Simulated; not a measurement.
# CH5FOSi: reading failed and doubtful runs

3 inputs were typed for CH5FOSi. Each is run as it stands; the log then has to tell whether the result can be used.

Computed with an electronic-structure code, Gaussian basis. Level: the settings change from run to run.

### Step 1. The molecule

The structure was relaxed beforehand with PBE0-D4 in a triple-zeta def2 set.

9 atoms, charge 0, spin multiplicity 1.

Atoms are counted from 1 here; the program's logs count them from 0.

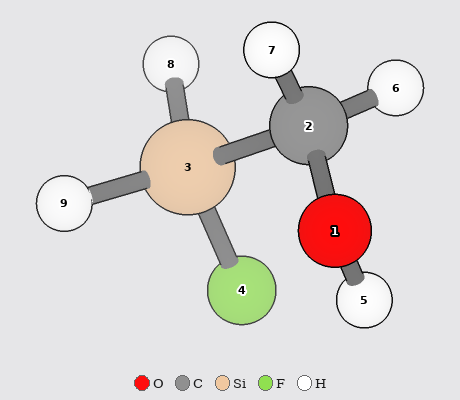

The geometry (oxygen red, carbon grey, silicon light orange, fluorine green, hydrogen white); atoms are numbered from 1 in the order of the file.

### Step 2. Attempt 1

in.yaml reads:

```yaml
crystal:
  periodic: [true, true, true]
  atoms:
    - {symbol: O, position_ang: [-0.029669, 1.371592, -1.068609]}
    - {symbol: C, position_ang: [-0.394214, 0.764940, 0.164666]}
    - {symbol: Si, position_ang: [0.435768, -0.904114, 0.380050]}
    - {symbol: F, position_ang: [0.052510, -1.765959, -0.922605]}
    - {symbol: H, position_ang: [-0.274593, 0.777323, -1.783130]}
    - {symbol: H, position_ang: [-1.485683, 0.678577, 0.268078]}
    - {symbol: H, position_ang: [-0.065319, 1.443270, 0.958292]}
    - {symbol: H, position_ang: [-0.063025, -1.627581, 1.577863]}
    - {symbol: H, position_ang: [1.912824, -0.784346, 0.408294]}
basis:
  gaussian: {orbitals: def2-TZVPD}
hamiltonian: {xc: {name: BLYP}}
output: {forces: true}
```

Launch:

```console
$ dft run in.yaml --threads 2 --pin off --events-out ev --progress --plain --max-ram 4352MiB
```

The log of the run:

```text
Error: YAML parse error: error: line 2 column 3: crystal: missing field `lattice` (a structure is typed as `lattice` and `atoms`, a molecule's as `atoms` in Å alone, or read from a run's directory, `checkpoint`)
 --> <input>:2:3
  |
1 | crystal:
2 |   periodic: [true, true, true]
  |   ^ crystal: missing field `lattice` (a structure is typed as `lattice` and `atoms`, a molecule's as `atoms` in Å alone, or read from a run's directory, `checkpoint`)
3 |   atoms:
4 |     - {symbol: O, position_ang: [-0.029669, 1.371592, -1.068609]}
  |
```

Run time: 0.05 s. Hardware: 2 threads of Arm Neoverse V1, shared host.

Diagnosis: The program refused the input. The molecule is marked periodic without a cell. To mend it, set periodic to false, or give a lattice.

### Step 3. Attempt 2

in.yaml reads:

```yaml
crystal:
  periodic: [false, false, false]
  atoms:
    - {symbol: O, position_ang: [-0.213701, 1.343514, -1.080736]}
    - {symbol: C, position_ang: [-0.580268, 0.933149, 0.089357]}
    - {symbol: Si, position_ang: [0.321275, -1.109810, 0.381527]}
    - {symbol: F, position_ang: [0.010527, -1.641561, -0.829900]}
    - {symbol: H, position_ang: [-0.230403, 0.738303, -1.759989]}
    - {symbol: H, position_ang: [-1.421492, 0.614230, 0.432067]}
    - {symbol: H, position_ang: [-0.136491, 1.246160, 0.965737]}
    - {symbol: H, position_ang: [-0.074072, -1.529567, 1.475805]}
    - {symbol: H, position_ang: [1.915466, -0.719891, 0.457741]}
basis:
  gaussian: {orbitals: "6-31++G**"}
hamiltonian: {xc: {name: PBE-QIDH}}
accuracy: high
relax: {f_tol: 0.001, max_steps: 2}
```

Same command.

The log of the run:

```text
Functional definition: PBE-QIDH
  name "PBE-QIDH"
  cite "Brémond, Sancho-García, Pérez-Jiménez & Adamo, J. Chem. Phys. 141, 031101 (2014) doi:10.1063/1.4890314"
  cite "Perdew, Burke & Ernzerhof, Phys. Rev. Lett. 77, 3865 (1996) doi:10.1103/PhysRevLett.77.3865"
  parameter a = 3^(-1/3)
  parameter c = 1/3
  exchange = (1 - a)*pbe_x + a*exact_x
  correlation = (1 - c)*pbe_c + c*(mp2_os + mp2_ss)
2489 factors; integrals over basis functions are off by at most 2.3e-9 eV
mean field evaluation 1: about -13730.9048 eV, gradient 4.7e1 eV
mean field evaluation 2: about -13730.9932 eV, gradient 4.7e1 eV
mean field evaluation 4: about -13735.3100 eV, gradient 3.2e0 eV
mean field evaluation 8: about -13735.3403 eV, gradient 5.9e-2 eV
mean field evaluation 16: about -13735.3403 eV, gradient 2.1e-5 eV
mean field -13735.34033771 eV, -504.7644472628 hartree, gradient 2.2e-8 eV, S^2 0.000000; 0 other end points of the search recorded, 0 dependent functions left out
8 core orbitals not correlated: weight in the atoms' cores, before any rotation towards them, 1.000 or more for the frozen orbitals, at most 0.000 for the correlated occupied ones
reference -13735.34033983 eV, -504.7644473407 hartree; 13, 13 occupied and 89, 89 virtual orbitals, 2489 factors
second order -18.15196053 eV of doubles, -0.00000000 eV of singles
the calculation of the forces begins
relax step   1: F+E_penalty+E_count = -13741.39099122 eV  Δ(F+E_penalty+E_count) = +0.000e0 eV  max|allowed force component| = 1.622e1 eV/Å  Δτ_max = 0.0000 Å  (44 SCF iters, accepted)
these checks for a lower state are left out or cut short: starts, cluster_reference, orbital_swaps, neighbouring_geometries, increment
2504 factors; integrals over basis functions are off by at most 3.7e-9 eV
mean field evaluation 32: about -13739.7896 eV, gradient 4.3e-4 eV
mean field -13739.78964407 eV, -504.9279562556 hartree, gradient 2.6e-8 eV, S^2 0.000000; 0 other end points of the search recorded, 0 dependent functions left out
8 core orbitals not correlated: weight in the atoms' cores, before any rotation towards them, 1.000 or more for the frozen orbitals, at most 0.000 for the correlated occupied ones
reference -13739.78964640 eV, -504.9279563412 hartree; 13, 13 occupied and 89, 89 virtual orbitals, 2504 factors
second order -18.31087270 eV of doubles, -0.00000000 eV of singles
the calculation of the forces begins
relax step   2: F+E_penalty+E_count = -13745.89326830 eV  Δ(F+E_penalty+E_count) = -4.502e0 eV  max|allowed force component| = 5.412e0 eV/Å  Δτ_max = 0.1996 Å  (54 SCF iters, accepted)
Error: geometry relaxation did not converge after 2 steps: max|allowed force component| = 5.41e0 eV/Å (threshold 1.0e-3). Raise `relax.max_steps` over both its present limit and 2, loosen `relax.f_tol`, or start from a geometry closer to equilibrium. Where this run's directory can be resumed (`checkpoint.write`), a resume goes on for up to `relax.max_steps` more
```

Run time: 49 s. Hardware: 2 threads of Arm Neoverse V1, shared host; peak memory 0.59 GiB.

What is wrong: The run did not converge. The relaxation is allowed too few steps for its threshold. The start was also shaken off the relaxed geometry, so there is far to go. Fix: raise relax.max_steps.

### Step 4. Attempt 3

in.yaml reads:

```yaml
crystal:
  periodic: [false, false, false]
  atoms:
    - {symbol: O, position_ang: [-0.029669, 1.371592, -1.068609]}
    - {symbol: C, position_ang: [-0.394214, 0.764940, 0.164666]}
    - {symbol: Si, position_ang: [0.435768, -0.904114, 0.380050]}
    - {symbol: F, position_ang: [0.052510, -1.765959, -0.922605]}
    - {symbol: H, position_ang: [-0.274593, 0.777323, -1.783130]}
    - {symbol: H, position_ang: [-1.485683, 0.678577, 0.268078]}
    - {symbol: H, position_ang: [-0.065319, 1.443270, 0.958292]}
    - {symbol: H, position_ang: [-0.063025, -1.627581, 1.577863]}
    - {symbol: H, position_ang: [1.912824, -0.784346, 0.408294]}
basis:
  gaussian: {orbitals: x2c-TZVPPall, final_grid: {core_spheres: 1, valence_spheres: 1, degree: 3}}
hamiltonian: {xc: {name: wB97M-V}}
```

The command is unchanged.

The log of the run:

```text
Functional definition: wB97M-V
  name "wB97M-V"
  cite "Mardirossian & Head-Gordon, J. Chem. Phys. 144, 214110 (2016) doi:10.1063/1.4952647"
  cite "Becke, J. Chem. Phys. 107, 8554 (1997) doi:10.1063/1.475007"
  cite "Vydrov & Van Voorhis, J. Chem. Phys. 133, 244103 (2010) doi:10.1063/1.3521275"
  # Of w^i u^j: cxij and so on, Table III.
  parameter omega = 0.3/bohr
  parameter cx = 0.15
  parameter cx01 = 1.007
  parameter cx10 = 0.259
  parameter css00 = 0.443
  parameter css04 = -1.437
  parameter css10 = -4.535
  parameter css20 = -3.390
  parameter css43 = 4.278
  parameter cos00 = 1.000
  parameter cos10 = 1.358
  parameter cos20 = 2.924
  parameter cos21 = -8.812
  parameter cos60 = -1.390
  parameter cos61 = 9.142
  parameter b = 6.0
  parameter c = 0.01
  gx(w, u) = 1 - cx + cx01*u + cx10*w
  gss(w, u) = css00 + css04*u^4 + css10*w + css20*w^2 + css43*w^4*u^3
  gos(w, u) = cos00 + cos10*w + (cos20 + cos21*u)*w^2 + (cos60 + cos61*u)*w^6
  exchange = spin_sum(e_x_unif_sr(omega)*gx(b97_w, b97_u_x)) + cx*exact_x_sr(omega) + exact_x_lr(omega)
  correlation = spin_sum(e_c_pw_mod_same_spin*gss(b97_w, b97_u_same))
      + integral(e_c_pw_mod_opposite_spin*gos(b97_w_opposite, b97_u_opposite)) + vv10(b, c)
1084 factors; their error is unknown
250 factors; integrals over basis functions are off by at most 1.1e-5 eV
mean field evaluation 1: about -13778.0652 eV, gradient 4.9e1 eV
mean field evaluation 2: about -13778.0541 eV, gradient 5.3e1 eV
mean field evaluation 4: about -13782.1962 eV, gradient 1.8e0 eV
mean field evaluation 8: about -13795.2682 eV, gradient 6.5e1 eV
mean field evaluation 16: about -13801.1143 eV, gradient 6.5e-2 eV
mean field -13801.11436079 eV, -507.1815980277 hartree, gradient 6.2e-5 eV, S^2 0.000000; 0 other end points of the search recorded, 0 dependent functions left out
reference -13801.11459554 eV, -507.1816066545 hartree; 21, 21 occupied and 184, 184 virtual orbitals, 1084 factors
Total energy: -13801.11459554 eV, -507.1816066545 hartree
Relativity: scalar
```

Wall time 16 s (2 threads of Arm Neoverse V1, shared host); peak memory 0.52 GiB.

**Diagnosis.** The run converged, but a converged run isn't a right one. The integration grid is far too coarse. Its energy carries the error of the grid. Cure: drop final_grid and take the default grid.

### Step 5. Summary

| attempt | level | ended | cause | time |
| --- | --- | --- | --- | --- |
| 1 | BLYP/def2-TZVPD | refused | the molecule is marked periodic without a cell | 0.05 s |
| 2 | PBE-QIDH/6-31++G** | not converged | the relaxation is allowed too few steps for its threshold | 49 s |
| 3 | wB97M-V/x2c-TZVPPall | converged | the integration grid is far too coarse | 16 s |

In words: 1 refused, 1 not converged, 1 converged. A refusal costs next to no computing time. The dangerous case is the input that converges on a wrong geometry, charge, spin, basis or grid: often only a look at the input shows it.
